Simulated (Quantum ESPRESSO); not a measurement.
# Angle-resolved view of bilayer T-SnS2, part 5 of 12

Wanted: the bands by layer, the work function or ionisation potential, and valence spectra of bilayer T-SnS2.

Quantum ESPRESSO 7.5; DFT, PBEsol, plane waves, ultrasoft GBRV pseudopotentials, scalar-relativistic (the session's first sound run).

So far. Step 2 (The crystal that the slab is cut from): At this level the gap is 1.33 eV on the k-mesh of the self-consistent run, which can miss the band edges. Step 5 (Planar potential and vacuum level): The two faces' values are one reading in the middle of a slightly sloping vacuum; the faces differ by about 0.06 eV.

### Step 6. Projected DOS and spectra (continued)

Sums over each group's atoms; left-over states aren't shared out by site. Site centres, by row:

```csv
group,element,shell,occupied states,centre of occupied part (eV),centre up to the window's top (eV)
layer 1,S,3s,1.824,-10.69,-10.16
layer 1,S,3p,4.509,-2.228,-1.608
layer 2,Sn,4d,9.997,-20.71,-20.71
layer 2,Sn,5s,1.188,-7.721,-3.816
layer 2,Sn,5p,2.026,-5.313,-2.945
layer 3,S,3s,1.825,-10.71,-10.16
layer 3,S,3p,4.501,-2.335,-1.719
other layers,S,3s,3.65,-10.67,-10.14
other layers,S,3p,9.01,-2.253,-1.643
other layers,Sn,4d,9.993,-20.68,-20.67
other layers,Sn,5s,1.188,-7.685,-3.791
other layers,Sn,5p,2.029,-5.27,-3.019
```

The broadened DOS, unweighted empty DOS by E, zero at the valence-band maximum; read off at these points:

```csv
E (eV),"broadened DOS, unweighted empty DOS (states/eV/cell)"
0.5,1.2e-4
1.0,0.0455
1.5,0.686
2.0,1.77
2.5,3.28
3.0,2.06
3.5,0.207
4.0,0.297
```

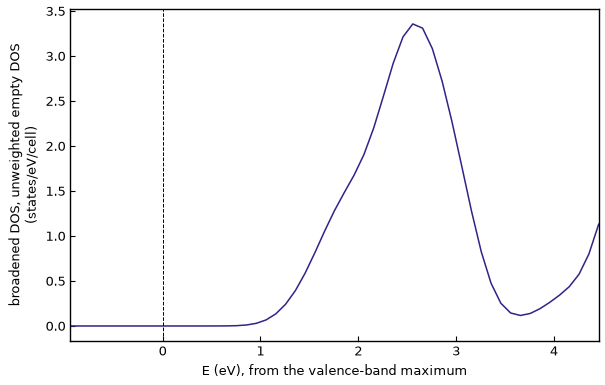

Broadened DOS, unweighted empty DOS against E.

Recipe: projected DOS times atomic cross section and asymmetry factor (linear light, 54.7° from the polarisation), occupied states only, a Lorentzian width of 0.05 eV growing by 0 eV per eV of binding energy, and a resolution of 0.35 eV. Each atom is damped by exp[−depth/(λ cos θ)], θ = 0° from the normal, λ from the universal curve. Curves are cut 10 eV under the photon energy, above any shell that the free atom's threshold puts out of reach, or at the lower edge of the window: 10.1 eV at 21.2 eV, 21.3 eV at 150 eV, 21.3 eV at 900 eV, 21.3 eV at 1486.7 eV and 21.3 eV at 9251.7 eV. Matrix elements of the solid and inelastic losses aren't modelled, nor non-dipole terms, which matter above 3 keV.

Share of each shell in the spectrum's area (%), by photon energy:

```csv
shell,21.2 eV,150 eV,900 eV,1486.7 eV,9251.7 eV
S 3s,0.0,19.3,7.1,8.3,21.5
S 3p,90.9,50.6,6.9,5.3,2.6
Sn 4d,0.0,27.0,83.7,83.0,57.4
Sn 5s,0.1,1.8,1.2,1.7,12.2
Sn 5p,9.0,1.2,1.2,1.7,6.3
```

Cross sections used, in Mb an electron:

```csv
shell,21.2 eV,150 eV,900 eV,1486.7 eV,9251.7 eV
S 3s,-,0.067,0.0028,9.8e-4,1.0e-5
S 3p,1.1,0.071,0.0011,2.5e-4,5.0e-7
Sn 4d,-,0.036,0.013,0.0037,1.0e-5
Sn 5s,0.0091,0.020,0.0015,6.1e-4,1.8e-5
Sn 5p,0.64,0.0077,9.0e-4,3.7e-4,5.4e-6
```

### Step 7. Bands by layer

The bands are solved at chosen points on the fixed potential, and their plane-wave coefficients give each state's share by layer.

Contents of bands.in:

```
&control
  calculation = 'bands'
  prefix = 'pes'
  outdir = './tmp'
  pseudo_dir = './pp'
  verbosity = 'high'
/
&system
  ibrav = 0
  nat = 6
  ntyp = 2
  ecutwfc = 40.0
  ecutrho = 200.0
  occupations = 'smearing'
  nbnd = 34
  smearing = 'fd'
  degauss = 0.00147
/
&electrons
  conv_thr = 6e-09
  mixing_beta = 0.3
  electron_maxstep = 120
  mixing_mode = 'local-TF'
  diago_full_acc = .true.
/
ATOMIC_SPECIES
S 32.0600 s_pbesol_v1.4.uspp.F.UPF
Sn 118.7100 sn_pbesol_v1.4.uspp.F.UPF
CELL_PARAMETERS angstrom
 3.624150320 0.000000000 0.000000000
 -1.812075160 3.138606250 0.000000000
 0.000000000 0.000000000 24.091538590
ATOMIC_POSITIONS crystal
S 0.333333330 0.666666670 0.677951530
Sn 0.666666670 0.333333330 0.616706850
S 0.000000000 0.000000000 0.555342440
S 0.666666670 0.333333330 0.444632440
Sn 0.333333330 0.666666670 0.383360250
S 0.000000000 0.000000000 0.322020940
K_POINTS crystal
48
 0.33333333 0.33333333 0.00000000 1
 0.31666667 0.31666667 0.00000000 1
 0.30000000 0.30000000 0.00000000 1
 0.28333333 0.28333333 0.00000000 1
 0.26666667 0.26666667 0.00000000 1
 0.25000000 0.25000000 0.00000000 1
 ! [... 40 more points ...]
 0.36666667 0.26666667 0.00000000 1
 0.35000000 0.30000000 0.00000000 1
```

Command:

```sh
> OMP_NUM_THREADS=1 mpirun -n 8 pw.x -nk 8 -in bands.in > bands.out
```

Log:

```text
[banner, memory and clock lines left out]
Program PWSCF v.7.5 starts

          URL

     Atomic positions and unit cell read from directory:
     ./tmp/pes.save/

     Message from routine setup:
     using ibrav=0 with symmetry is DISCOURAGED, use correct ibrav instead

     G-vector sticks info

     bravais-lattice index     =            0
     lattice parameter (alat)  =       6.8487  a.u.
     unit-cell volume          =    1849.2864 (a.u.)^3
     number of atoms/cell      =            6
     number of atomic types    =            2
     number of electrons       =        52.00
     number of Kohn-Sham states=           34
     kinetic-energy cutoff     =      40.0000  Ry
     charge density cutoff     =     200.0000  Ry
     Exchange-correlation= SLA  PW   PSX  PSC
                           (   1   4  10   8   0   0   0)

     celldm(1)=   6.848652  celldm(2)=   0.000000  celldm(3)=   0.000000
     celldm(4)=   0.000000  celldm(5)=   0.000000  celldm(6)=   0.000000

     crystal axes: (cart. coord. in units of alat)
               a(1) = (   1.000000   0.000000   0.000000 )
               a(2) = (  -0.500000   0.866025   0.000000 )
               a(3) = (   0.000000   0.000000   6.647500 )

     reciprocal axes: (cart. coord. in units 2 pi/alat)
               b(1) = (  1.000000  0.577350 -0.000000 )
               b(2) = (  0.000000  1.154701  0.000000 )
               b(3) = (  0.000000 -0.000000  0.150432 )

     PseudoPot. # 1 for S  read from file:
     ./pp/s_pbesol_v1.4.uspp.F.UPF
     Pseudo is Ultrasoft + core correction, Zval =  6.0
     Generated by new atomic code, or converted to UPF format
     Using radial grid of  907 points,  6 beta functions with:
                l(1) =   0
                l(2) =   0
                l(3) =   1
                l(4) =   1
                l(5) =   2
                l(6) =   2
     Q(r) pseudized with  8 coefficients,  rinner =    1.300   1.300   1.300
                                                       1.300   1.300

     PseudoPot. # 2 for Sn read from file:
     ./pp/sn_pbesol_v1.4.uspp.F.UPF
     Pseudo is Ultrasoft + core correction, Zval = 14.0
     Generated by new atomic code, or converted to UPF format
     Using radial grid of  891 points,  6 beta functions with:
                l(1) =   0
                l(2) =   0
                l(3) =   1
                l(4) =   1
                l(5) =   2
                l(6) =   2
     Q(r) pseudized with  8 coefficients,  rinner =    1.350   1.350   1.350
                                                       1.350   1.350

     atomic species   valence    mass     pseudopotential
     S                 6.00    32.06000     S ( 1.00)
     Sn               14.00   118.71000     Sn( 1.00)

      6 Sym. Ops. (no inversion) found

                                    s                        frac. trans.

      isym =  1     identity

 cryst.   s( 1) = (     1          0          0      )
                  (     0          1          0      )
                  (     0          0          1      )

 cart.    s( 1) = (  1.0000000 -0.0000000  0.0000000 )
                  (  0.0000000  1.0000000  0.0000000 )
                  (  0.0000000  0.0000000  1.0000000 )

      isym =  2     120 deg rotation - cryst. axis [0,0,1]

 cryst.   s( 2) = (     0          1          0      )
                  (    -1         -1          0      )
                  (     0          0          1      )

 cart.    s( 2) = ( -0.5000000 -0.8660254  0.0000000 )
                  (  0.8660254 -0.5000000  0.0000000 )
                  (  0.0000000  0.0000000  1.0000000 )

      isym =  3     120 deg rotation - cryst. axis [0,0,-1]

 cryst.   s( 3) = (    -1         -1          0      )
                  (     1          0          0      )
                  (     0          0          1      )

 cart.    s( 3) = ( -0.5000000  0.8660254  0.0000000 )
                  ( -0.8660254 -0.5000000  0.0000000 )
                  (  0.0000000  0.0000000  1.0000000 )

      isym =  4     inv. 180 deg rotation - cart. axis [1,0,0]

 cryst.   s( 4) = (    -1          0          0      )
                  (     1          1          0      )
                  (     0          0          1      )

 cart.    s( 4) = ( -1.0000000  0.0000000  0.0000000 )
                  (  0.0000000  1.0000000  0.0000000 )
                  (  0.0000000  0.0000000  1.0000000 )

      isym =  5     inv. 180 deg rotation - cryst. axis [0,1,0]

 cryst.   s( 5) = (     1          1          0      )
                  (     0         -1          0      )
                  (     0          0          1      )

 cart.    s( 5) = (  0.5000000  0.8660254  0.0000000 )
                  (  0.8660254 -0.5000000  0.0000000 )
                  (  0.0000000  0.0000000  1.0000000 )

      isym =  6     inv. 180 deg rotation - cryst. axis [1,1,0]

 cryst.   s( 6) = (     0         -1          0      )
                  (    -1          0          0      )
                  (     0          0          1      )

 cart.    s( 6) = (  0.5000000 -0.8660254  0.0000000 )
                  ( -0.8660254 -0.5000000  0.0000000 )
                  (  0.0000000  0.0000000  1.0000000 )

   Cartesian axes

     site n.     atom                  positions (alat units)
         1        S      tau(   1) = (  -0.0000000   0.5773503   4.5066827  )
         2        Sn     tau(   2) = (   0.5000000   0.2886751   4.0995587  )
         3        S      tau(   3) = (   0.0000000   0.0000000   3.6916388  )
         4        S      tau(   4) = (   0.5000000   0.2886751   2.9556941  )
         5        Sn     tau(   5) = (  -0.0000000   0.5773503   2.5483872  )
         6        S      tau(   6) = (   0.0000000   0.0000000   2.1406341  )

   Crystallographic axes

     site n.     atom                  positions (cryst. coord.)
         1        S      tau(   1) = (  0.3333333  0.6666667  0.6779515  )
         2        Sn     tau(   2) = (  0.6666667  0.3333333  0.6167068  )
         3        S      tau(   3) = (  0.0000000  0.0000000  0.5553424  )
         4        S      tau(   4) = (  0.6666667  0.3333333  0.4446324  )
         5        Sn     tau(   5) = (  0.3333333  0.6666667  0.3833603  )
         6        S      tau(   6) = (  0.0000000  0.0000000  0.3220209  )

     number of k points=    48  Fermi-Dirac smearing, width (Ry)=  0.0015
                       cart. coord. in units 2pi/alat
        k(    1) = (   0.3333333   0.5773503   0.0000000), wk =   0.0416667
        k(    2) = (   0.3166667   0.5484828   0.0000000), wk =   0.0416667
        k(    3) = (   0.3000000   0.5196152   0.0000000), wk =   0.0416667
        k(    4) = (   0.2833333   0.4907477   0.0000000), wk =   0.0416667
        k(    5) = (   0.2666667   0.4618802   0.0000000), wk =   0.0416667
        k(    6) = (   0.2500000   0.4330127   0.0000000), wk =   0.0416667
        k(    7) = (   0.2333333   0.4041452   0.0000000), wk =   0.0416667
        k(    8) = (   0.2166667   0.3752777   0.0000000), wk =   0.0416667
        k(    9) = (   0.2000000   0.3464102   0.0000000), wk =   0.0416667
        k(   10) = (   0.1833333   0.3175426   0.0000000), wk =   0.0416667
        k(   11) = (   0.1666667   0.2886751   0.0000000), wk =   0.0416667
        k(   12) = (   0.1500000   0.2598076   0.0000000), wk =   0.0416667
        k(   13) = (   0.1333333   0.2309401   0.0000000), wk =   0.0416667
        k(   14) = (   0.1166667   0.2020726   0.0000000), wk =   0.0416667
        k(   15) = (   0.1000000   0.1732051   0.0000000), wk =   0.0416667
        k(   16) = (   0.0833333   0.1443376   0.0000000), wk =   0.0416667
[...]
cryst. coord.
[...]
k(   41) = (   0.4666667   0.0666667   0.0000000), wk =   0.0416667
        k(   42) = (   0.4500000   0.1000000   0.0000000), wk =   0.0416667
        k(   43) = (   0.4333333   0.1333333   0.0000000), wk =   0.0416667
        k(   44) = (   0.4166667   0.1666667   0.0000000), wk =   0.0416667
        k(   45) = (   0.4000000   0.2000000   0.0000000), wk =   0.0416667
        k(   46) = (   0.3833333   0.2333333   0.0000000), wk =   0.0416667
        k(   47) = (   0.3666667   0.2666667   0.0000000), wk =   0.0416667
        k(   48) = (   0.3500000   0.3000000   0.0000000), wk =   0.0416667

     Dense  grid:    88501 G-vectors     FFT dimensions: (  32,  32, 216)

     Smooth grid:    63321 G-vectors     FFT dimensions: (  27,  27, 192)

     Dynamical RAM for                 wfc:       4.10 MB

     Dynamical RAM for     wfc (w. buffer):       4.10 MB

     Dynamical RAM for           str. fact:       2.70 MB

     Dynamical RAM for           local pot:       0.00 MB

     Dynamical RAM for          nlocal pot:      13.02 MB

     Dynamical RAM for                qrad:       2.27 MB

     Dynamical RAM for          rho,v,vnew:       9.11 MB

     Dynamical RAM for           G-vectors:       5.55 MB

     Dynamical RAM for          h,s,v(r/c):       0.21 MB

     Dynamical RAM for          <psi|beta>:       0.06 MB

     Dynamical RAM for                 psi:       8.20 MB

     Dynamical RAM for                hpsi:       8.20 MB

     Dynamical RAM for                spsi:       8.20 MB

     Dynamical RAM for      wfcinit/wfcrot:       8.22 MB

     Dynamical RAM for           addusdens:      33.25 MB

     The potential is recalculated from file :
     ./tmp/pes.save/charge-density

     negative rho (up, down):  5.197E-05 0.000E+00
     Starting wfcs are   34 randomized atomic wfcs

     Band Structure Calculation
     Davidson diagonalization with overlap

     Computing kpt #:     1  of     6 on this pool

     Computing kpt #:     2  of     6 on this pool

     Computing kpt #:     3  of     6 on this pool

     Computing kpt #:     4  of     6 on this pool

     Computing kpt #:     5  of     6 on this pool

     Computing kpt #:     6  of     6 on this pool

     ethr =  1.15E-11,  avg # of iterations = 69.3

     End of band structure calculation

          k = 0.3333 0.5774 0.0000 (  7905 PWs)   bands (ev):

   -21.0344 -21.0343 -20.9984 -20.9978 -20.9340 -20.9339 -20.9051 -20.8980
   -20.8979 -20.8685 -11.4779 -11.4508 -11.4190 -11.3834  -7.3724  -7.3349
    -4.2509  -4.1129  -4.0821  -3.8303  -3.5548  -3.5509  -1.4013  -1.0593
    -1.0429  -0.6220   2.3753   2.4687   5.4130   5.7003   5.7849   6.3665
     7.3537   7.4191

          k = 0.3167 0.5485 0.0000 (  7919 PWs)   bands (ev):

   -21.0419 -21.0266 -21.0057 -20.9903 -20.9387 -20.9298 -20.9046 -20.9027
   -20.8938 -20.8680 -11.5487 -11.5007 -11.3751 -11.3439  -7.3592  -7.3185
    -4.2989  -4.1421  -4.0094  -3.8801  -3.5504  -3.4173  -1.4391  -1.0552
    -1.0149  -0.6184   2.3713   2.4708   5.3908   5.6726   5.8331   6.3561
     7.3045   7.3775

          k = 0.3000 0.5196 0.0000 (  7915 PWs)   bands (ev):

   -21.0484 -21.0194 -21.0123 -20.9831 -20.9431 -20.9276 -20.9070 -20.9031
   -20.8916 -20.8666 -11.6695 -11.6013 -11.3270 -11.2875  -7.3158  -7.2651
    -4.3987  -4.1229  -3.9708  -3.9067  -3.4083  -3.2415  -1.5304  -1.0561
    -0.9415  -0.6060   2.3615   2.4842   5.3196   5.6692   5.9005   6.3322
     7.1852   7.2758

          k = 0.2833 0.4907 0.0000 (  7929 PWs)   bands (ev):

   -21.0537 -21.0176 -21.0128 -20.9765 -20.9469 -20.9271 -20.9108 -20.9010
   -20.8910 -20.8646 -11.8171 -11.7303 -11.2985 -11.2391  -7.2376  -7.1734
    -4.4727  -4.1678  -3.9129  -3.8239  -3.2199  -3.0452  -1.6313  -1.0857
    -0.8384  -0.5858   2.3534   2.5096   5.2348   5.6705   5.9665   6.3067
     7.0338   7.1425

          k = 0.2667 0.4619 0.0000 (  7913 PWs)   bands (ev):

[...]
6.8745   6.9967

          k = 0.2500 0.4330 0.0000 (  7911 PWs)   bands (ev):

[...]
6.7202   6.8496

          k = 0.2333 0.4041 0.0000 (  7911 PWs)   bands (ev):

[...]
6.5792   6.7073

          k = 0.2167 0.3753 0.0000 (  7911 PWs)   bands (ev):

[...]
6.4620   6.5776

          k = 0.2000 0.3464 0.0000 (  7915 PWs)   bands (ev):

[...]
6.3549   6.4953

          k = 0.1833 0.3175 0.0000 (  7891 PWs)   bands (ev):

[...]
6.2262   6.4690

          k = 0.1667 0.2887 0.0000 (  7893 PWs)   bands (ev):

[...]
6.1107   6.4451

          k = 0.1500 0.2598 0.0000 (  7867 PWs)   bands (ev):

[...]
6.0412   6.3913

          k = 0.1333 0.2309 0.0000 (  7877 PWs)   bands (ev):

[...]
6.0112   6.2881

          k = 0.1167 0.2021 0.0000 (  7851 PWs)   bands (ev):

[...]
5.9718   6.1337

          k = 0.1000 0.1732 0.0000 (  7845 PWs)   bands (ev):

[...]
k = 0.0833 0.1443 0.0000 (  7853 PWs)   bands (ev):

[...]
k = 0.4667 0.3464 0.0000 (  7940 PWs)   bands (ev):

[...]
6.1442   6.2901

          k = 0.4500 0.3753 0.0000 (  7904 PWs)   bands (ev):

[...]
6.1522   6.3928

          k = 0.4333 0.4041 0.0000 (  7899 PWs)   bands (ev):

[...]
6.0918   6.4928

          k = 0.4167 0.4330 0.0000 (  7915 PWs)   bands (ev):

[...]
6.1332   6.5901

          k = 0.4000 0.4619 0.0000 (  7909 PWs)   bands (ev):

[...]
6.4115   6.7495

          k = 0.3833 0.4907 0.0000 (  7917 PWs)   bands (ev):

[...]
6.7739   6.9858

          k = 0.3667 0.5196 0.0000 (  7915 PWs)   bands (ev):

   -21.0509 -21.0174 -21.0148 -20.9811 -20.9456 -20.9237 -20.9096 -20.9039
   -20.8877 -20.8673 -11.6191 -11.5635 -11.3547 -11.3169  -7.3320  -7.2918
    -4.3478  -4.2761  -3.9637  -3.8078  -3.4784  -3.1855  -1.4656  -1.1211
    -0.9183  -0.6128   2.3566   2.4356   5.4008   5.5861   5.8887   6.3218
     7.0931   7.2166

          k = 0.3500 0.5485 0.0000 (  7913 PWs)   bands (ev):

   -21.0425 -21.0260 -21.0063 -20.9898 -20.9395 -20.9289 -20.9047 -20.9034
   -20.8929 -20.8681 -11.5366 -11.4936 -11.3826 -11.3515  -7.3611  -7.3221
    -4.2686  -4.1998  -4.0102  -3.8348  -3.5933  -3.3925  -1.4270  -1.0861
    -0.9930  -0.6195   2.3713   2.4640   5.4057   5.6514   5.8381   6.3546
     7.2919   7.3688

     XML data file, pseudopotentials, collected wavefunctions

                                        0.00s GPU  (     411 calls)
```

Run time: 41 s. Hardware: 8 MPI ranks of Arm Neoverse V2, shared host.

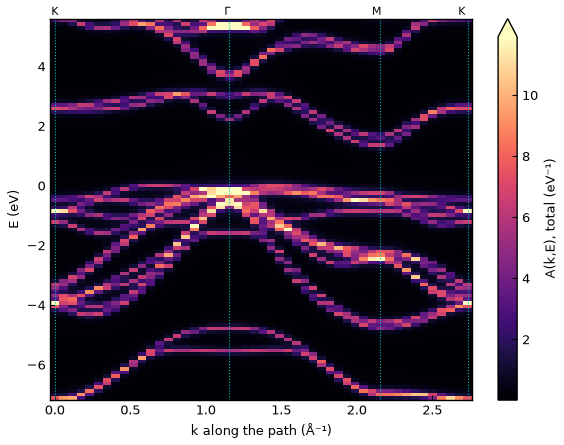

A(k,E), total over k along the path and E. Zero: valence-band maximum.

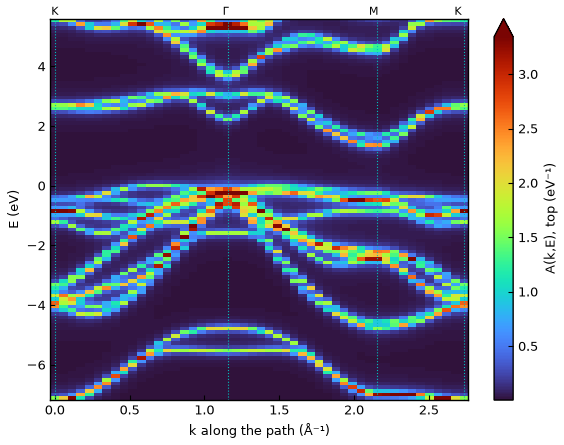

A(k,E), top over k along the path and E. Zero: valence-band maximum.

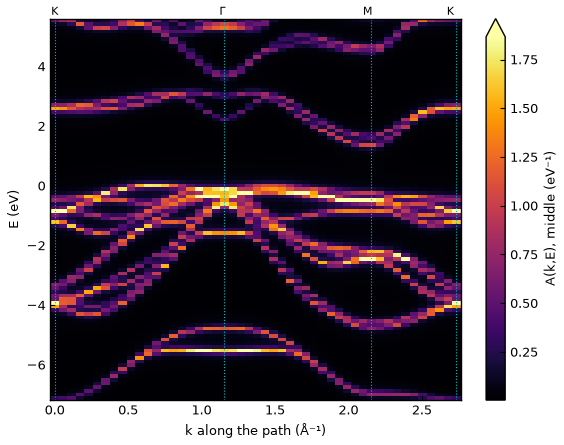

A(k,E), middle over k along the path and E. Zero: valence-band maximum.

Peaks of A(k,E) at the labelled points: for each region the eleven nearest the zero at most, each over 6 % of that point's highest, and the highest may be left out; weight and spread sum the levels within three half widths or 0.3 eV, so near peaks share levels. Peaks of the spectral function, the first 40 of 92 rows:

```csv
point,weight on,E (eV),A (1/eV),weight near the peak,rms spread of levels (eV)
K,total,-4.06,7.798,3,0.073
K,total,-3.9,12.37,4,0.152
K,total,-3.64,7.301,5,0.244
K,total,-3.36,13.01,3,0.131
K,total,-1.22,6.483,1,0
K,total,-0.86,12.62,2,0.008
K,total,-0.44,6.437,1,0
K,total,2.58,7.696,2,0.047
K,total,2.66,7.754,2,0.047
K,top,-4.06,2.581,0.813,0.081
K,top,-3.9,3.061,1.212,0.168
K,top,-3.64,2.769,1.313,0.224
K,top,-3.36,3.025,0.856,0.139
K,top,-1.22,1.648,0.252,0
K,top,-0.86,4.274,0.676,0.003
K,top,-0.44,1.204,0.182,0
K,top,2.66,3.621,0.58,0.014
K,middle,-4.06,1.556,0.554,0.074
K,middle,-3.92,2.17,0.655,0.136
K,middle,-3.64,0.78,0.662,0.246
K,middle,-3.36,1.398,0.314,0.13
K,middle,-1.22,1.598,0.247,0
K,middle,-0.86,2.954,0.47,0.008
K,middle,-0.44,1.369,0.212,0
K,middle,2.58,1.621,0.411,0.047
K,middle,2.66,1.541,0.411,0.047
Γ,total,-4.76,6.205,1,0
Γ,total,-1.58,6.317,1,0
Γ,total,-0.64,14.9,5,0.096
Γ,total,-0.52,15.82,7,0.166
Γ,total,-0.4,9.913,9,0.204
Γ,total,-0.22,15.84,7,0.164
Γ,total,-0.12,15.1,5,0.103
Γ,total,2.26,6.22,1,0
Γ,total,3.02,6.485,1,0
Γ,total,3.66,7.411,2,0.059
Γ,total,3.76,7.198,2,0.059
Γ,top,-4.76,2.014,0.325,0
Γ,top,-1.58,1.783,0.283,0
Γ,top,-0.64,3.663,1.233,0.099
```

States with weight above 0.08 nearest the zero at K of the zone, within the window kept, -7.2 to 5.6 eV (levels that the program groups as degenerate share a row):

```csv
E (eV),"weight, total","weight, top","weight, middle"
-3.90,1.00,0.35,0.15
-3.64,1.00,0.40,0.10
-3.37,1.00,0.05,0.11
-3.36,1.00,0.40,0.10
-1.21,1.00,0.25,0.25
-0.87,1.00,0.03,0.33
-0.86,1.00,0.65,0.14
-0.43,1.00,0.18,0.21
2.56,1.00,0.01,0.22
2.66,1.00,0.57,0.20
```

States with weight above 0.08 nearest the zero at Γ of the zone, within the window kept, -7.2 to 5.6 eV (levels that the program groups as degenerate share a row):

```csv
E (eV),"weight, total","weight, top","weight, middle"
-1.57,1.00,0.28,0.24
-0.65,2.00,0.49,0.35
-0.52,2.00,0.46,0.19
-0.39,1.00,0.28,0.27
-0.23,2.00,0.89,0.18
-0.11,2.00,0.28,0.28
2.25,1.00,0.29,0.08
3.02,1.00,0.32,0.11
3.65,1.00,0.28,0.09
3.77,1.00,0.23,0.08
```

States with weight above 0.08 nearest the zero at M of the zone, within the window kept, -7.2 to 5.6 eV (levels that the program groups as degenerate share a row):

```csv
E (eV),"weight, total","weight, top","weight, middle"
-2.49,1.00,0.32,0.11
-2.45,1.00,0.24,0.28
-2.33,1.00,0.24,0.07
-2.19,1.00,0.36,0.23
-0.87,1.00,0.21,0.21
-0.53,1.00,0.30,0.16
-0.51,1.00,0.33,0.25
-0.23,1.00,0.21,0.14
1.35,1.00,0.38,0.17
1.66,1.00,0.21,0.13
```

[end of part 5 of 12]

[Logs are printed without paths, hosts, clocks, repeated set-up lines and the standing remarks that a program may print on its own settings, such as how far it seeks lower states.]

[Hosts, paths, dates, database ids (printed as entryN), source tags and the programs' standing remarks are cut or masked in the printed files.]

[Maps of the electrostatic potential energy from the unnamed code leave out the sawtooth potential of an applied field or a dipole correction, so their vacuum need not be flat; work functions include it.]
